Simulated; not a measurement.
**Al2O3 (R3m): equation of state with a fit from a Python script**

Where is the equilibrium volume of Al2O3 (R3m), and how stiff is it? A script is to give an equation of state with a fit; the system is Al2O3 (R3m).

All numbers are computed with an electronic-structure code, driven from Python. Level of theory: DFT PBEsol, plane waves, PAW.

## Step 1: The structure

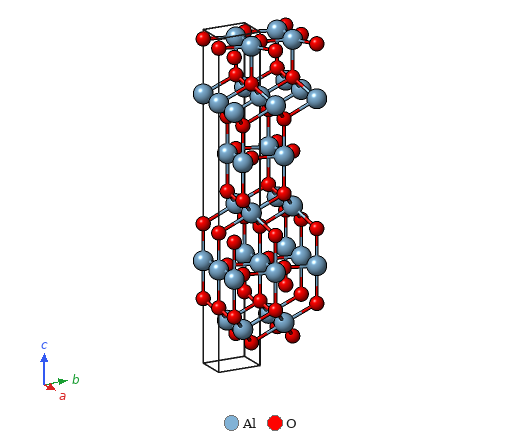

The structure that the script starts from, seen slightly off an axis (aluminium light blue, oxygen red). 2×2×1 cells are drawn. The cell is the conventional one. Atoms on cell faces are repeated.

No structure file is read: the coordinates are typed or built in the script.

## Step 2: Script

Contents of eos_al2o3.py:

```python
import warnings

import dft as az
from ase.eos import EquationOfState
from ase.units import GPa
import numpy as np

vectors0 = np.array([
    [1.50084, 0.86651, 5.76671],
    [-1.50084, 0.86651, 5.76671],
    [0.0, -1.73302, 5.76671],
])
sites = [
    ("Al", (0.80706, 0.80706, 0.80706)),
    ("Al", (0.30674, 0.30674, 0.30674)),
    ("O", (0.97183, 0.97183, 0.97183)),
    ("O", (0.41788, 0.41788, 0.41788)),
    ("O", (0.19349, 0.19349, 0.19349)),
]


def on_lattice(cell):
    crystal = az.Crystal(lattice=az.Lattice.of(cell))
    for symbol, position in sites:
        crystal = crystal.atom(symbol, position)
    return crystal


def main() -> None:
    warnings.simplefilter("ignore", az.DeckWarning)

    volumes, energies, pressures = [], [], []
    for scale in np.linspace(0.94, 1.06, 7):
        cell = vectors0 * scale ** (1 / 3)
        calc = (
            on_lattice(cell).calculation()
            .functional("pbesol")
            .occupations("fermi_dirac")
            .basis(500)
            .kpoints(7, 7, 7)
            .stress()
        )
        report = calc.run(threads=1, pin="off").report
        volumes.append(abs(np.linalg.det(cell)) / len(sites))
        energies.append(report["free_energy_ev"] / len(sites))
        pressures.append(np.trace(report["stress_gpa"]) / 3)
        print(f"V = {volumes[-1]:8.4f} A^3/atom  F = {energies[-1]:.5f} eV/atom  P = {pressures[-1]:8.3f} GPa")

    eos = EquationOfState(volumes, energies, eos="murnaghan")
    v0, e0, bulk = eos.fit()
    print(f"V0 = {v0:.4f} A^3/atom, E0 = {e0:.5f} eV/atom, B = {bulk / GPa:.1f} GPa")
    eos.plot("eos.png")


if __name__ == "__main__":
    main()
```

## Step 3: Launch

Launch:

```console
$ python eos_al2o3.py
```

What it wrote:

```text
V =   8.4595 A^3/atom  F = -547.74471 eV/atom  P =   18.905 GPa
V =   8.6395 A^3/atom  F = -547.76252 eV/atom  P =   12.905 GPa
V =   8.8195 A^3/atom  F = -547.77392 eV/atom  P =    7.472 GPa
V =   8.9995 A^3/atom  F = -547.77950 eV/atom  P =    2.551 GPa
V =   9.1795 A^3/atom  F = -547.77982 eV/atom  P =   -1.907 GPa
V =   9.3595 A^3/atom  F = -547.77537 eV/atom  P =   -5.947 GPa
V =   9.5394 A^3/atom  F = -547.76660 eV/atom  P =   -9.608 GPa
V0 = 9.1004 A^3/atom, E0 = -547.78029 eV/atom, B = 223.8 GPa
```

Wall time 26 s (1 thread of Arm Neoverse V2, shared host); peak memory 0.4 GiB.

Lines on the test bed's own set-up are left out of the output.

## Step 4: The engine's runs

One row for each of the 7 runs:

| run | volume (Å³/atom) | energy from run 5 (meV/atom) | pressure (GPa) | SCF cycles | CPU time (s) |
| --- | --- | --- | --- | --- | --- |
| 1 | 8.460 | 35.11 | 18.90 | 6 | 3.4 |
| 2 | 8.639 | 17.30 | 12.90 | 6 | 3.4 |
| 3 | 8.819 | 5.90 | 7.47 | 6 | 3.4 |
| 4 | 8.999 | 0.32 | 2.55 | 6 | 3.4 |
| 5 | 9.179 | 0.00 | -1.91 | 6 | 3.4 |
| 6 | 9.359 | 4.45 | -5.95 | 6 | 3.5 |
| 7 | 9.539 | 13.22 | -9.61 | 6 | 3.5 |

## Step 5: What came out

```
                      quantity           value
                 runs compared               7
               range of energy  35.11 meV/atom
lowest point, volume (Å³/atom)           9.179
      equilibrium volume (fit)    9.10 Å³/atom
            bulk modulus (fit)         224 GPa
```

In words: A third-order Birch-Murnaghan fit through the 7 points (the script's own form differs a little) has its minimum at 9.10 Å³ an atom, 1.1 % above the typed cell, with a bulk modulus of 224 GPa and dB/dP = 4.0. From that minimum the energy rises by 35.6 meV an atom on the compressed side and 13.7 meV on the expanded side. Notes:
- Shape and fractional positions are held along the curve, so the bulk modulus is an upper value where they are free to relax.
- Pressure is positive in compression.
- The structure comes from a database of computed cells and needn't be a stable or known phase.
